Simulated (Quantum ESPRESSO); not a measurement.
# NiSi: band-structure run (part 1 of 2)

The run: band-structure run of NiSi (4 atoms in the cell). Method and program: Kohn-Sham DFT of a periodic cell, LDA, PseudoDojo 0.4.1 SR LDA standard, spin-polarised (Quantum ESPRESSO 7.5).

The structure derives from a Materials Project entry.

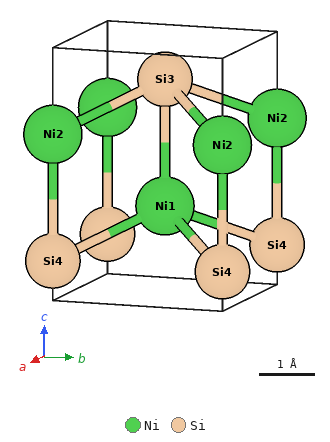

Fig. 1: The structure (ball-and-stick view of the cell of the calculation, seen slightly off an axis; atoms are numbered from 1 in the order of the input).

Input
```
&CONTROL
  calculation = 'scf'
  prefix = 'pwscf'
  outdir = './tmp'
  pseudo_dir = './pseudo'
  tprnfor = .true.
  tstress = .true.
  disk_io = 'low'
/
&SYSTEM
  ibrav = 0
  celldm(1) = 8
  nat = 4
  ntyp = 2
  ecutwfc = 98
  nbnd = 34
  occupations = 'smearing'
  smearing = 'fd'
  degauss = 0.00367493
  nspin = 2
  starting_magnetization(1) = 0.0556
  starting_magnetization(2) = 0
/
&ELECTRONS
  conv_thr = 8d-10
  electron_maxstep = 120
  mixing_beta = 0.3
/
ATOMIC_SPECIES
Ni    58.6934 Ni.upf
Si    28.0850 Si.upf
CELL_PARAMETERS alat
  0.6951288243730   0.0000000000000   0.0000000000000
  0.0000000000000   0.7748646087769   0.0000000000000
  0.0000000000000   0.0000000000000   1.1048866673648
ATOMIC_POSITIONS crystal
Ni     0.5000000000    0.5000000000    0.3424955900
Ni     0.0000000000    0.0000000000    0.6575044100
Si     0.5000000000    0.5000000000    0.8431431600
Si     0.0000000000    0.0000000000    0.1568568400
K_POINTS automatic
8 7 5 0 0 0
```

File bands.in
```
&CONTROL
  calculation = 'bands'
  prefix = 'pwscf'
  outdir = './tmp'
  pseudo_dir = './pseudo'
  disk_io = 'low'
  verbosity = 'high'
/
&SYSTEM
  ibrav = 0
  celldm(1) = 8
  nat = 4
  ntyp = 2
  ecutwfc = 98
  nbnd = 34
  occupations = 'smearing'
  smearing = 'fd'
  degauss = 0.00367493
  nspin = 2
  starting_magnetization(1) = 0.0556
  starting_magnetization(2) = 0
/
&ELECTRONS
  conv_thr = 1d-08
  electron_maxstep = 120
  mixing_beta = 0.3
  diago_full_acc = .true.
  startingwfc = 'random'
/
ATOMIC_SPECIES
Ni    58.6934 Ni.upf
Si    28.0850 Si.upf
CELL_PARAMETERS alat
  0.6951288243730   0.0000000000000   0.0000000000000
  0.0000000000000   0.7748646087769   0.0000000000000
  0.0000000000000   0.0000000000000   1.1048866673648
ATOMIC_POSITIONS crystal
Ni     0.5000000000    0.5000000000    0.3424955900
Ni     0.0000000000    0.0000000000    0.6575044100
Si     0.5000000000    0.5000000000    0.8431431600
Si     0.0000000000    0.0000000000    0.1568568400
K_POINTS crystal
60
 0.0000000000  0.0000000000  0.0000000000 1
 0.1000000000  0.0000000000  0.0000000000 1
 0.2000000000  0.0000000000  0.0000000000 1
 0.3000000000  0.0000000000  0.0000000000 1
 0.4000000000  0.0000000000  0.0000000000 1
 0.5000000000  0.0000000000  0.0000000000 1
 0.5000000000  0.1250000000  0.0000000000 1
 0.5000000000  0.2500000000  0.0000000000 1
 0.5000000000  0.3750000000  0.0000000000 1
 0.5000000000  0.5000000000  0.0000000000 1
 0.4000000000  0.5000000000  0.0000000000 1
 0.3000000000  0.5000000000  0.0000000000 1
 0.2000000000  0.5000000000  0.0000000000 1
 0.1000000000  0.5000000000  0.0000000000 1
 0.0000000000  0.5000000000  0.0000000000 1
 0.0000000000  0.4000000000  0.0000000000 1
 0.0000000000  0.3000000000  0.0000000000 1
 0.0000000000  0.2000000000  0.0000000000 1
 0.0000000000  0.1000000000  0.0000000000 1
 0.0000000000  0.0000000000  0.0000000000 1
 0.0000000000  0.0000000000  0.1666666667 1
 0.0000000000  0.0000000000  0.3333333333 1
 0.0000000000  0.0000000000  0.5000000000 1
 0.0833333333  0.0000000000  0.5000000000 1
 0.1666666667  0.0000000000  0.5000000000 1
 0.2500000000  0.0000000000  0.5000000000 1
 0.3333333333  0.0000000000  0.5000000000 1
 0.4166666667  0.0000000000  0.5000000000 1
 0.5000000000  0.0000000000  0.5000000000 1
 0.5000000000  0.1000000000  0.5000000000 1
 0.5000000000  0.2000000000  0.5000000000 1
 0.5000000000  0.3000000000  0.5000000000 1
 0.5000000000  0.4000000000  0.5000000000 1
 0.5000000000  0.5000000000  0.5000000000 1
 0.4166666667  0.5000000000  0.5000000000 1
 0.3333333333  0.5000000000  0.5000000000 1
 0.2500000000  0.5000000000  0.5000000000 1
 0.1666666667  0.5000000000  0.5000000000 1
 0.0833333333  0.5000000000  0.5000000000 1
 0.0000000000  0.5000000000  0.5000000000 1
 0.0000000000  0.4166666667  0.5000000000 1
 0.0000000000  0.3333333333  0.5000000000 1
 0.0000000000  0.2500000000  0.5000000000 1
 0.0000000000  0.1666666667  0.5000000000 1
 0.0000000000  0.0833333333  0.5000000000 1
 0.0000000000  0.0000000000  0.5000000000 1
 0.0000000000  0.5000000000  0.0000000000 1
 0.0000000000  0.5000000000  0.1250000000 1
 0.0000000000  0.5000000000  0.2500000000 1
 0.0000000000  0.5000000000  0.3750000000 1
 0.0000000000  0.5000000000  0.5000000000 1
 0.5000000000  0.0000000000  0.5000000000 1
 0.5000000000  0.0000000000  0.3750000000 1
 0.5000000000  0.0000000000  0.2500000000 1
 0.5000000000  0.0000000000  0.1250000000 1
 0.5000000000  0.0000000000  0.0000000000 1
 0.5000000000  0.5000000000  0.0000000000 1
 0.5000000000  0.5000000000  0.1666666667 1
 0.5000000000  0.5000000000  0.3333333333 1
 0.5000000000  0.5000000000  0.5000000000 1
```

Run as:
```bash
OMP_NUM_THREADS=1 pw.x -in pw.in > pw.out
OMP_NUM_THREADS=1 pw.x -in bands.in > bands.out
```

Output
```
This program is part of the open-source Quantum ESPRESSO suite
     for quantum simulation of materials; please cite
         "P. Giannozzi et al., J. Phys.:Condens. Matter 21 395502 (2009);
         "P. Giannozzi et al., J. Phys.:Condens. Matter 29 465901 (2017);
         "P. Giannozzi et al., J. Chem. Phys. 152 154105 (2020);
          URL
     in publications or presentations arising from this work. More details at

     Message from routine setup:
     using ibrav=0 with symmetry is DISCOURAGED, use correct ibrav instead

     G-vector sticks info
     --------------------
     sticks:   dense  smooth     PW     G-vecs:    dense   smooth      PW
     Sum        1081    1081    315                39935    39935    6265

     Using Slab Decomposition

     bravais-lattice index     =            0
     lattice parameter (alat)  =       8.0000  a.u.
     unit-cell volume          =     304.7045 (a.u.)^3
     number of atoms/cell      =            4
     number of atomic types    =            2
     number of electrons       =        44.00
     number of Kohn-Sham states=           34
     kinetic-energy cutoff     =      98.0000  Ry
     charge density cutoff     =     392.0000  Ry
     scf convergence threshold =      8.0E-10
     mixing beta               =       0.3000
     number of iterations used =            8  plain     mixing
     Exchange-correlation= SLA  PW   NOGX NOGC
                           (   1   4   0   0   0   0   0)

     celldm(1)=   8.000000  celldm(2)=   0.000000  celldm(3)=   0.000000
     celldm(4)=   0.000000  celldm(5)=   0.000000  celldm(6)=   0.000000

     crystal axes: (cart. coord. in units of alat)
               a(1) = (   0.695129   0.000000   0.000000 )
               a(2) = (   0.000000   0.774865   0.000000 )
               a(3) = (   0.000000   0.000000   1.104887 )

     reciprocal axes: (cart. coord. in units 2 pi/alat)
               b(1) = (  1.438582  0.000000  0.000000 )
               b(2) = (  0.000000  1.290548  0.000000 )
               b(3) = (  0.000000  0.000000  0.905070 )

     PseudoPot. # 1 for Ni read from file:
     Ni.upf
     Pseudo is Norm-conserving + core correction, Zval = 18.0
     Generated using ONCVPSP code by D. R. Hamann
     Using radial grid of 1340 points,  6 beta functions with:
                l(1) =   0
                l(2) =   0
                l(3) =   1
                l(4) =   1
                l(5) =   2
                l(6) =   2

     PseudoPot. # 2 for Si read from file:
     Si.upf
     Pseudo is Norm-conserving + core correction, Zval =  4.0
     Generated using ONCVPSP code by D. R. Hamann
     Using radial grid of 1510 points,  6 beta functions with:
                l(1) =   0
                l(2) =   0
                l(3) =   1
                l(4) =   1
                l(5) =   2
                l(6) =   2

     atomic species   valence    mass     pseudopotential
     Ni               18.00    58.69340     Ni( 1.00)
     Si                4.00    28.08500     Si( 1.00)

     Starting magnetic structure
     atomic species   magnetization
     Ni              0.056
     Si              0.000

      8 Sym. Ops., with inversion, found ( 4 have fractional translation)

   Cartesian axes

     site n.     atom                  positions (alat units)
         1        Ni     tau(   1) = (   0.3475644   0.3874323   0.3784188  )
         2        Ni     tau(   2) = (   0.0000000   0.0000000   0.7264679  )
         3        Si     tau(   3) = (   0.3475644   0.3874323   0.9315776  )
         4        Si     tau(   4) = (   0.0000000   0.0000000   0.1733090  )

     number of k points=    60  Fermi-Dirac smearing, width (Ry)=  0.0037
                       cart. coord. in units 2pi/alat
        k(    1) = (   0.0000000   0.0000000   0.0000000), wk =   0.0035714
        k(    2) = (   0.0000000   0.0000000   0.1810140), wk =   0.0071429
        k(    3) = (   0.0000000   0.0000000   0.3620281), wk =   0.0071429
        k(    4) = (   0.0000000   0.1843640   0.0000000), wk =   0.0071429
        k(    5) = (   0.0000000   0.1843640   0.1810140), wk =   0.0142857
        k(    6) = (   0.0000000   0.1843640   0.3620281), wk =   0.0142857
        k(    7) = (   0.0000000   0.3687280   0.0000000), wk =   0.0071429
        k(    8) = (   0.0000000   0.3687280   0.1810140), wk =   0.0142857
        k(    9) = (   0.0000000   0.3687280   0.3620281), wk =   0.0142857
        k(   10) = (   0.0000000   0.5530920   0.0000000), wk =   0.0071429
        k(   11) = (   0.0000000   0.5530920   0.1810140), wk =   0.0142857
        k(   12) = (   0.0000000   0.5530920   0.3620281), wk =   0.0142857
        k(   13) = (   0.1798228   0.0000000   0.0000000), wk =   0.0071429
        k(   14) = (   0.1798228   0.0000000   0.1810140), wk =   0.0142857
        k(   15) = (   0.1798228   0.0000000   0.3620281), wk =   0.0142857
        k(   16) = (   0.1798228   0.1843640   0.0000000), wk =   0.0142857
        k(   17) = (   0.1798228   0.1843640   0.1810140), wk =   0.0285714
        k(   18) = (   0.1798228   0.1843640   0.3620281), wk =   0.0285714
        k(   19) = (   0.1798228   0.3687280   0.0000000), wk =   0.0142857
        k(   20) = (   0.1798228   0.3687280   0.1810140), wk =   0.0285714
        k(   21) = (   0.1798228   0.3687280   0.3620281), wk =   0.0285714
        k(   22) = (   0.1798228   0.5530920   0.0000000), wk =   0.0142857
        k(   23) = (   0.1798228   0.5530920   0.1810140), wk =   0.0285714
        k(   24) = (   0.1798228   0.5530920   0.3620281), wk =   0.0285714
        k(   25) = (   0.3596456   0.0000000   0.0000000), wk =   0.0071429
        k(   26) = (   0.3596456   0.0000000   0.1810140), wk =   0.0142857
        k(   27) = (   0.3596456   0.0000000   0.3620281), wk =   0.0142857
        k(   28) = (   0.3596456   0.1843640   0.0000000), wk =   0.0142857
        k(   29) = (   0.3596456   0.1843640   0.1810140), wk =   0.0285714
        k(   30) = (   0.3596456   0.1843640   0.3620281), wk =   0.0285714
        k(   31) = (   0.3596456   0.3687280   0.0000000), wk =   0.0142857
        k(   32) = (   0.3596456   0.3687280   0.1810140), wk =   0.0285714
        k(   33) = (   0.3596456   0.3687280   0.3620281), wk =   0.0285714
        k(   34) = (   0.3596456   0.5530920   0.0000000), wk =   0.0142857
        k(   35) = (   0.3596456   0.5530920   0.1810140), wk =   0.0285714
        k(   36) = (   0.3596456   0.5530920   0.3620281), wk =   0.0285714
        k(   37) = (   0.5394684   0.0000000   0.0000000), wk =   0.0071429
        k(   38) = (   0.5394684   0.0000000   0.1810140), wk =   0.0142857
        k(   39) = (   0.5394684   0.0000000   0.3620281), wk =   0.0142857
        k(   40) = (   0.5394684   0.1843640   0.0000000), wk =   0.0142857
        k(   41) = (   0.5394684   0.1843640   0.1810140), wk =   0.0285714
        k(   42) = (   0.5394684   0.1843640   0.3620281), wk =   0.0285714
        k(   43) = (   0.5394684   0.3687280   0.0000000), wk =   0.0142857
        k(   44) = (   0.5394684   0.3687280   0.1810140), wk =   0.0285714
        k(   45) = (   0.5394684   0.3687280   0.3620281), wk =   0.0285714
        k(   46) = (   0.5394684   0.5530920   0.0000000), wk =   0.0142857
        k(   47) = (   0.5394684   0.5530920   0.1810140), wk =   0.0285714
        k(   48) = (   0.5394684   0.5530920   0.3620281), wk =   0.0285714
        k(   49) = (  -0.7192911   0.0000000   0.0000000), wk =   0.0035714
        k(   50) = (  -0.7192911   0.0000000   0.1810140), wk =   0.0071429
        k(   51) = (  -0.7192911   0.0000000   0.3620281), wk =   0.0071429
        k(   52) = (  -0.7192911   0.1843640   0.0000000), wk =   0.0071429
        k(   53) = (  -0.7192911   0.1843640   0.1810140), wk =   0.0142857
        k(   54) = (  -0.7192911   0.1843640   0.3620281), wk =   0.0142857
        k(   55) = (  -0.7192911   0.3687280   0.0000000), wk =   0.0071429
        k(   56) = (  -0.7192911   0.3687280   0.1810140), wk =   0.0142857
        k(   57) = (  -0.7192911   0.3687280   0.3620281), wk =   0.0142857
```

Time and hardware: the LDA band structure behind this (4 atoms in its input) took 9.1 min of wall time on one thread of Arm Neoverse V2. The host was shared with other jobs.
